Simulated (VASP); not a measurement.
# Ho: crystal structure

Ho, hexagonal, space group P6₃/mmc (No. 194), a = 3.612 Å and c = 5.564 Å. Cell and atoms were relaxed with r²SCAN in VASP.

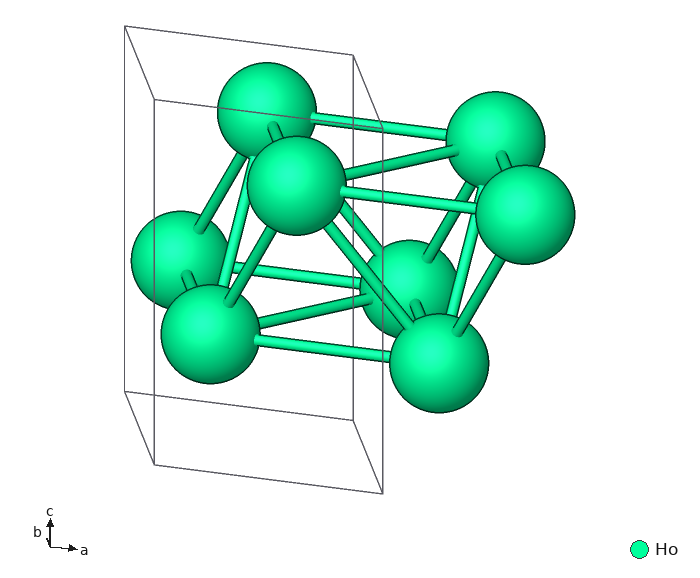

Thin lines mark the conventional cell.

Each Ho has twelve Ho neighbours, six at 3.48 Å and six at 3.61 Å, at the corners of an anticuboctahedron.

With 2 formula units in a cell of 62.9 Å³ the density is 8.71 g/cm³.

Measured cost: 5.5 min on 4 MPI ranks of Intel Xeon 6975P-C (Granite Rapids), shared host (VASP, cell relaxation, r2SCAN, spin-polarised, Ho, 2 atoms, k-mesh 15×15×8, cutoff 450 eV).
